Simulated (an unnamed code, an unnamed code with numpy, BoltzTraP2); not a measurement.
# What limits the mobility in BAs

Estimate the carrier mobilities of BAs from masses, dielectric constants, phonons and deformation potentials.

Calculated with the unnamed code; DFT LDA, scalar-relativistic, plane waves, PAW.

Experimental background.

For BAs, zinc blende (CVT-grown opaque bulk crystals, 300 K), “Optical properties of cubic boron arsenide” (2019, arxiv:1911.04914) gives, by spectroscopic ellipsometry: band gap (direct gap from square of absorption coefficient, average of two …) about 4.12 eV [Extrapolated from square of absorption coefficient from ellipsometry; average of two …].

This is a report of a sequence of runs, with most program output left out.

## Step 1: Set-up

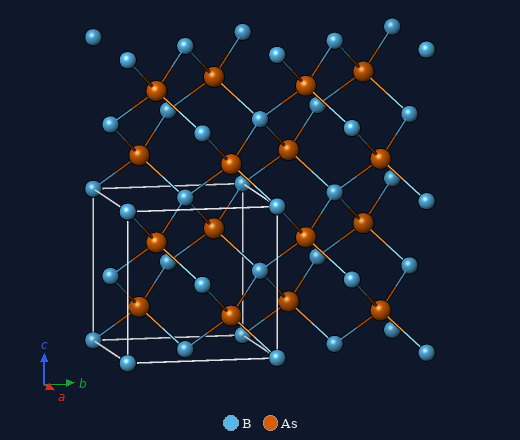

Start, viewed slightly off an axis; boron blue, arsenic orange. 1×2×2 cells are drawn. This picture shows the conventional cell, with its axes. Bonds to atoms that aren't drawn are left out. Some periodic images of atoms are drawn too.

## Step 2: The cell as tabulated

The cell keeps its given size, so that the results do not carry the functional's error in volume. Symmetry or small forces leave the ions in place.

input.yaml

```yaml
crystal:
  lattice:
    - [0.0, 2.3885, 2.3885]
    - [2.3885, 0.0, 2.3885]
    - [2.3885, 2.3885, 0.0]
  atoms:
    - { symbol: B, position: [0.0, 0.0, 0.0] }
    - { symbol: As, position: [0.75, 0.75, 0.75] }
kpoints:
  mp_grid: { grid: [10, 10, 10] }
hamiltonian:
  xc: lda
scf:
  occupations: { method: gaussian, width: 0.02 }
output:
  forces: true
  stress: true
  eigenvalues: true
  populations: true
```

Started as:

```
dft run input.yaml --threads 4 --pin off --max-ram 9216MiB --backend cpu --events-out ev --progress --plain --runs-dir out
```

It took 0.55 s on 4 threads of Intel Xeon Platinum 8488C (Sapphire Rapids), shared host; peak memory 0.37 GiB; 1.6 s of CPU time.

Numbers from this step:

| Quantity | Value |
| --- | --- |
| free energy | -4923.5192 eV |
| pressure | -3.928 GPa |
| energy per atom | -2461.7596 eV |
| volume per atom | 13.63 Å³ |
| VBM k | 0, 0, 0 |
| CBM k | 0, 0.4, 0.4 |
| gap on the ground-state mesh | 1.129 eV |
| direct gap on the ground-state mesh | 3.253 eV |

At this level the gap is 1.13 eV on the k-mesh of the self-consistent run, which can miss the band edges.

## Step 3: Effective masses

The curvature is taken from levels at small steps around each extremum, in 13 directions and at two step lengths.

input.yaml, the sections that differ from step 2:

```yaml
scf:
  occupations: { method: gaussian, width: 0.01 }
  n_extra_bands: 8
output:
  eigenvalues: true
  eigenstates:
    kpoints:
      - [0.0, 0.400286844, 0.400286844]
      - [0.0, 0.403327977, 0.403327977]
      - [0.003041133, 0.400286844, 0.403327977]
      - [0.003041133, 0.403327977, 0.400286844]
      - [0.002150406, 0.40243725, 0.404587655]
      - [-0.002150406, 0.40243725, 0.400286844]
      - [0.002150406, 0.404587655, 0.40243725]
      - [-0.002150406, 0.400286844, 0.40243725]
      [... 98 more points cut here ...]
checkpoint:
  read: start.run
  write: ck
  compress: false
  write_wavefunctions: false
  write_every: 100000
# crystal, kpoints, hamiltonian: as in step 2
```

The job ended after 0.89 s (4 threads; peak memory 0.35 GiB).

Numbers from this step:

| Item | Value |
| --- | --- |
| gap | 1.129 eV |
| least direct gap at the extrema | 3.253 eV |

Principal masses from central differences at 0.008 and 0.03 1/Å; none where several bands meet, where no mass tensor could be fitted or where the gap at the point is too small for a parabola. Band extrema:

```
      band     point  k1      k2      k3  valleys in the zone  degeneracy  E - E_VBM (eV)  direct gap there (eV)  m1 (m_e)  m2 (m_e)  m3 (m_e)  DOS mass of one valley (m_e)  conductivity mass (m_e)  non-parabolicity (1/eV)
conduction  Γ-X 0.80   0  0.4003  0.4003                    6           1           1.129                  4.974     0.214     0.214      1.11                         0.371                    0.293                        -
   valence         Γ   0       0       0                    1           3               0                  3.253         -         -         -                             -                        -                        -
```

The refined gap is 1.129 eV, within a few meV of the value on the ground-state mesh. The valence top is threefold here, which spin–orbit coupling would split.

## Step 4: Deformation potentials

Levels of different cells share no zero. Differences between bands need none; single edges are taken against the potential at the nuclei and a deep semicore band.

This step: DFT LDA, scalar-relativistic, plane waves, PAW (unnamed code with numpy post-processing).

This step gave:

* bulk modulus: 131 GPa
* conduction volume potential: -0.461 eV, from the deepest semicore band
* valence volume potential: -1.328 eV, from the deepest semicore band
* C11: 269.7 GPa
* C12: 61.4 GPa
* C44: 147.6 GPa
* shear deformation potential b: -3.225 eV (Bir-Pikus, valence band at Γ)
* shear deformation potential d: -4.333 eV (Bir-Pikus, valence band at Γ)
* Ξu of the Δ valleys: 12.98 eV, Herring-Vogt Xi_u of that conduction valley
* effective acoustic potentials: 8.23, 6.93 eV, electrons and holes, as the scattering model takes them: the volume part, with a shear part where a uniaxial potential or b and d were obtained; below cubic symmetry the r.m.s. over the strain directions that were run, each counted once
* volume deformation potential of the gap: 0.866 eV, dE_gap/dlnV
* pressure coefficient of the gap: -6.6 meV/GPa

Central differences at +-0.005; hydro per unit volume strain; trig: xy = yz = xz; mean over a degenerate set; potential at the nuclei: smooth potential under a Gaussian of 0.2 Å, mean over atoms; neither reference gives absolute potentials. Deformation, by row:

```
strain        band     point  kx (Å⁻¹)  ky (Å⁻¹)  kz (Å⁻¹)  dE/d(strain), from the electrostatic potential at the nuclei (eV)  the same from the deepest semicore band (eV)  lowest branch less the mean (eV)  highest branch less the mean (eV)
 hydro  conduction  Γ-X 0.80     1.053         0         0                                                              1.558                                        -0.461                                 -                                  -
 hydro     valence         Γ         0         0         0                                                              0.691                                        -1.328                                 0                                  0
    zz  conduction  Γ-X 0.80     1.053         0         0                                                             -2.772                                        -4.779                                 -                                  -
    zz  conduction  Γ-X 0.80         0         0     1.053                                                              10.21                                         8.204                                 -                                  -
    zz     valence         Γ         0         0         0                                                              0.689                                        -1.318                             -6.45                              3.225
  trig  conduction  Γ-X 0.80     1.053         0         0                                                              0.053                                         0.048                                 -                                  -
  trig     valence         Γ         0         0         0                                                              0.007                                         0.002                            -15.01                              7.505
```

One per cent more volume, by uniform scaling, moves the gap of 1.13 eV by +9 meV.

## Step 5: Linear response at Γ

Polar scattering is set by the two dielectric constants and the longitudinal optical modes, which linear response at the zone centre gives.

This step: DFT LDA, scalar-relativistic, plane waves, PAW (unnamed code).

input.yaml, the sections that differ from step 3:

```yaml
scf:
  occupations: { method: fixed }
output:
  eigenvalues: true
phonons:
  method: dfpt
  dielectric: true
  rigid_motions: translations
# crystal, kpoints, hamiltonian: as in step 3
# checkpoint: removed
```

Wall time 10 s (4 threads); peak memory 0.59 GiB; 36 s of CPU time.

Numbers from this step:

- Γ frequencies: 0, 0, 0, 680.2, 680.2, 680.2 cm⁻¹ (negative: imaginary), no LO-TO term
- point group: -43m

ε∞:

```
9.77 0.00 0.00
0.00 9.77 0.00
0.00 0.00 9.77
```

ε₀ (ions relaxed, fixed cell):

```
9.86 0.00 0.00
0.00 9.86 0.00
0.00 0.00 9.86
```

Born charge (rows field, columns displacement) (e), principal values of the symmetric part by kind of site:

```
atom  atoms with these values      low   middle     high     mean
  B1                        1  -0.4582  -0.4582  -0.4582  -0.4582
 As2                        1   0.4582   0.4582   0.4582   0.4582
```

In full for B1:

```
-0.4582  0.0000  0.0000
 0.0000 -0.4582  0.0000
 0.0000  0.0000 -0.4582
```

Transverse modes. Infrared lines, with heights relative to the strongest:

```
position (cm⁻¹)  label  IR intensity ((D/A)^2/amu), degenerate modes summed, relative
            680     T2                                                            100
```

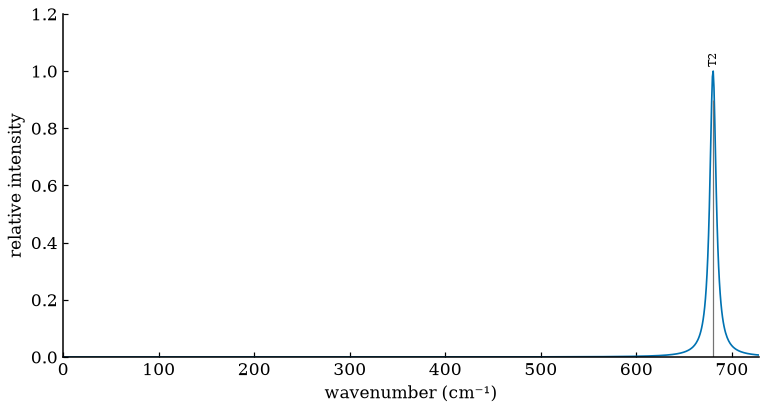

The infrared spectrum, broadened with Lorentzians of width 8 cm⁻¹; bars mark the lines.

No LO-TO term; unit eigenvectors of the mass-weighted matrix. Modes at Γ, with each element's share of the kinetic energy:

```
mode  frequency (cm⁻¹)  symmetry  B %  As %
   1               0.0        T2   13    87
   2               0.0        T2   13    87
   3               0.0        T2   13    87
   4             680.2        T2   87    13
   5             680.2        T2   87    13
   6             680.2        T2   87    13
```

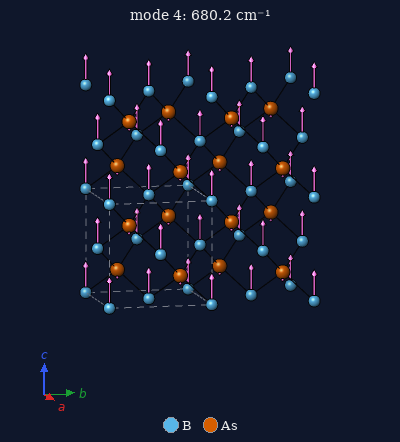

Displacement patterns of mode 4 at Γ; arrows are exaggerated. Bonds to atoms that aren't drawn are left out. 1×2×2 conventional cells are drawn. Some periodic images of atoms are drawn too.

The ions add only 0.09 to the dielectric constant, as the Born charges are small.

## Step 6: Models fed with these numbers

The masses and dielectric data now enter closed formulas: Feynman's polaron for polar coupling, and, with the potentials and the stiffness, relaxation times for acoustic, polar and impurity scattering.

This step: DFT LDA, scalar-relativistic, plane waves, PAW (unnamed code with numpy post-processing).

Numbers from this step:

```
electron hydrogenic level          : 41 meV, effective-mass donor or acceptor, conductivity mass and static constant
electron bohr radius               : 17.8 Å
hole hydrogenic level              : 39 meV, effective-mass donor or acceptor, conductivity mass and static constant
hole bohr radius                   : 18.7 Å
Fröhlich estimate of the gap shift : -1.2 meV, zero-point, weak-coupling estimate
Wannier exciton binding            : 20.3, 20 meV, with eps_inf and with eps_static
```

Parabolic valleys; elastic rates added, polar scattering with in-scattering (Rode's ladder). Electrons at 300 K, model:

```
n = N_ionised (cm^-3)  mobility (cm²/Vs)  |S| (uV/K)  conductivity (S/cm)  power factor (uW/cm K²)
              1.00e15               3650        1075                0.584                    0.674
              1.00e16               3000         893                  4.8                     3.83
              1.00e17               1790         727                 28.7                     15.2
              1.00e18                740         565                  119                     37.8
              1.00e19                340         363                  545                     71.7
              1.00e20                251         149                 4030                     89.5
```

Parabolic valleys; elastic rates added, polar scattering with in-scattering (Rode's ladder). Holes at 300 K, model:

```
n = N_ionised (cm^-3)  mobility (cm²/Vs)  |S| (uV/K)  conductivity (S/cm)  power factor (uW/cm K²)
              1.00e15               4710        1024                0.755                    0.792
              1.00e16               3780         844                 6.05                     4.31
              1.00e17               2140         680                 34.3                     15.8
              1.00e18                830         518                  133                     35.7
              1.00e19                350         320                  562                     57.3
              1.00e20                195         124                 3120                     48.3
```

Isotropic Froehlich model, one effective LO mode; binding, v, w, mass and radius near 0 K, while the mobility takes v and w at 300 K. Polarons, by row:

```
 carrier  Froehlich alpha  alpha hw (meV)  Feynman binding energy (meV)     v     w  model mass v²/w² (band masses)  radius (Å)  Hellwarth mobility at 300 K (cm²/Vs)
electron          0.00695           0.589                         0.591  2.95  2.95                               1         341                                 32600
    hole          0.00721            0.61                         0.613  2.95  2.95                               1         323                                 33100
```

300 K, model. Mobility against carriers; values in cm²/Vs:

```
carriers (cm^-3)  electron, mobility  hole, mobility
          1.0e15                3650            4710
          1.0e16                3000            3780
          1.0e17                1790            2140
          1.0e18                 740             830
          1.0e19                 340             350
          1.0e20                 251             195
```

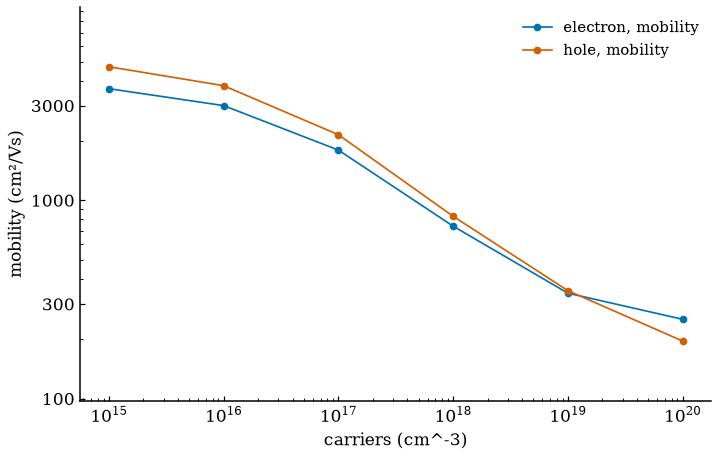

Mobility against carriers.

Models at n = N_ionised = 1e16 cm^-3; no intervalley or optical deformation scattering. The electron mobility by temperature; values in cm²/Vs:

```
temperature (K)  Hellwarth polaron  acoustic  polar optical  impurity  total
            100              8.9e6     21600          7.1e7     12600   6050
            150              4.9e5     11700          2.8e6     20100   5420
            200              1.2e5      7620          5.3e5     28200   4490
            300              32600      4150          91200     46200   3000
            400              17400      2690          35200     66000   2110
            500              12000      1930          19400     87400   1570
            700               7790      1160           9840     1.3e5    983
```

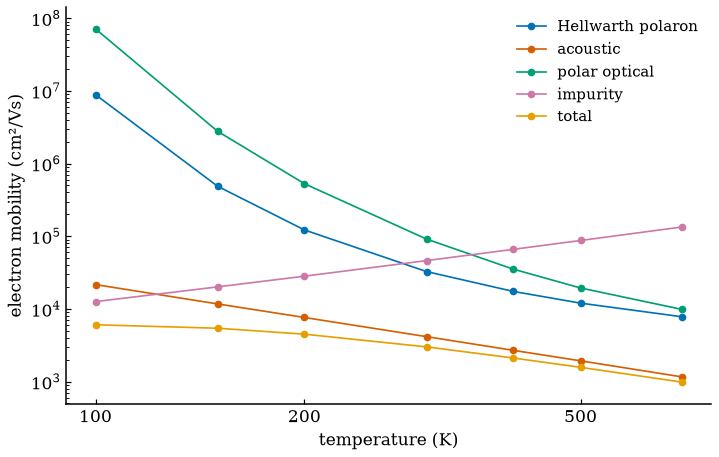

Electron mobility, plotted against temperature.

Models at n = N_ionised = 1e16 cm^-3; no intervalley or optical deformation scattering. Table of hole mobility by temperature; values in cm²/Vs:

```
temperature (K)  Hellwarth polaron  acoustic  polar optical  impurity  total
            100              9.0e6     28600          7.2e7     13600   7090
            150              4.9e5     15600          2.8e6     21600   6590
            200              1.2e5     10100          5.4e5     30400   5560
            300              33100      5510          92300     49800   3780
            400              17600      3580          35700     71300   2670
            500              12200      2560          19700     94400   1990
            700               7910      1550           9960     1.4e5   1250
```

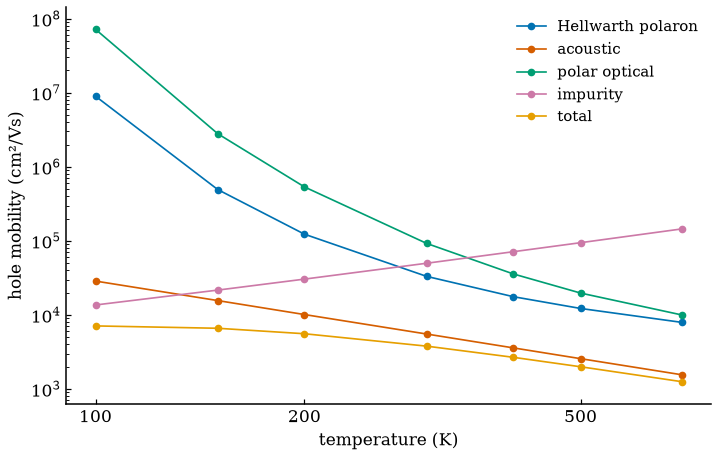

Hole mobility against temperature.

Formulas: α = (e²/4πε₀ħ)(1/ε∞ − 1/ε₀)√(m/2ħω) with the density-of-states mass of one valley; Feynman's variational v and w at temperature (Ōsaka), with Hellwarth's mobility on the conductivity mass; acoustic rate ∝ D² kT g(E)/C; Brooks–Herring impurities; elastic rates added at each energy, and the polar term solved with its in-scattering on Rode's ladder of energies E ± ħω; hydrogenic level 13.6 eV · m/ε₀² on the conductivity mass. The relaxation-time rows were computed again from the same inputs, since a first pass had left out the in-scattering and read low.

The models took:

| Quantity | Value |
| --- | --- |
| masses from | DFT LDA, scalar-relativistic, plane waves, PAW  |
| coupling from | DFT LDA, scalar-relativistic, plane waves, PAW  |
| ε∞ | 9.773  |
| ε static | 9.86  |
| LO energy | 84.71 meV, effective (Hellwarth-Biaggio B) |
| longitudinal modulus | 304.5 GPa |
| potential reference | deepest semicore band  |
| electron DOS mass | 0.371 m_e, one valley and band |
| electron conductivity mass | 0.293 m_e |
| electron valleys or bands | 6  |
| electron deformation potential | 8.23 eV (0.5 at least) |
| hole DOS mass | 0.399 m_e, one valley and band |
| hole conductivity mass | 0.279 m_e |
| hole valleys or bands | 3  |
| hole deformation potential | 6.93 eV (0.5 at least) |

## Step 7: What came out

- electron polaron: α = 0.00695, binding 0.591 meV, Hellwarth mobility (polar modes) 32600 cm²/Vs at 300 K
- hole polaron: α = 0.00721, binding 0.613 meV, Hellwarth mobility (polar modes) 33100 cm²/Vs at 300 K
- electron mobility, model, 300 K, 1e17 cm⁻³: 1790 cm²/Vs
- hole mobility, model, 300 K, 1e17 cm⁻³: 2140 cm²/Vs
- electron hydrogenic level: 41 meV, effective-mass donor or acceptor, conductivity mass and static constant
- electron bohr radius: 17.8 Å
- hole hydrogenic level: 39 meV, effective-mass donor or acceptor, conductivity mass and static constant
- hole bohr radius: 18.7 Å
- Fröhlich estimate of the gap shift: -1.2 meV, zero-point, weak-coupling estimate
- Wannier exciton binding: 20.3, 20 meV, with eps_inf and with eps_static

In words: The relaxation-time mobilities include in-scattering, computed again from the inputs after a first pass without it. Both carriers couple weakly to the polar modes (α under 1), and a band picture holds. Two models stand side by side: the polaron model dresses the carrier and counts polar modes alone, while the relaxation-time model keeps the bare mass and adds acoustic and impurity scattering, so their mobilities need not agree. Hellwarth's formula also reads low where kT is well under the phonon energy, by about 3kT/2ħω. For electrons at 300 K and 1e16 cm⁻³ the acoustic scattering limits the model's mobility. For holes at 300 K and 1e16 cm⁻³ the acoustic scattering limits the model's mobility. These are closed-form models on parabolic, isotropic bands, good for trends. They leave out intervalley, optical deformation and piezoelectric scattering, so where polar coupling is weak the mobilities can be several times too high, for holes up to ten times. Semilocal functionals usually give gaps that are too small, and light masses that are too light along with them. Spin–orbit coupling is left out, which can shift and split bands of the heavier elements. The cell is held at the given size, where this functional leaves a pressure of -3.9 GPa; gaps, masses and elastic constants belong to that cell.

Calculation against experiment:

```
                  quantity  measured              LDA
band gap (direct gap) (eV)      4.12  3.25 (-0.87 eV)
```

Measured values from arxiv:1911.04914 (2019).

How well it matches: The band gap is off by -0.87 eV: a clear miss. Local and semilocal functionals usually give gaps below the measured ones. An optical gap can lie under the band gap by the exciton's binding. Zero-point and thermal motion shift the measured gap.

[Launcher and loader lines and one remark on files are left out of these logs.]

[Logs are printed without paths, hosts, clocks, repeated set-up lines and the standing remarks that a program may print on its own settings, such as how far it seeks lower states.]

[Hosts, paths, dates, database ids (printed as entryN), source tags and the programs' standing remarks are cut or masked in the printed files.]
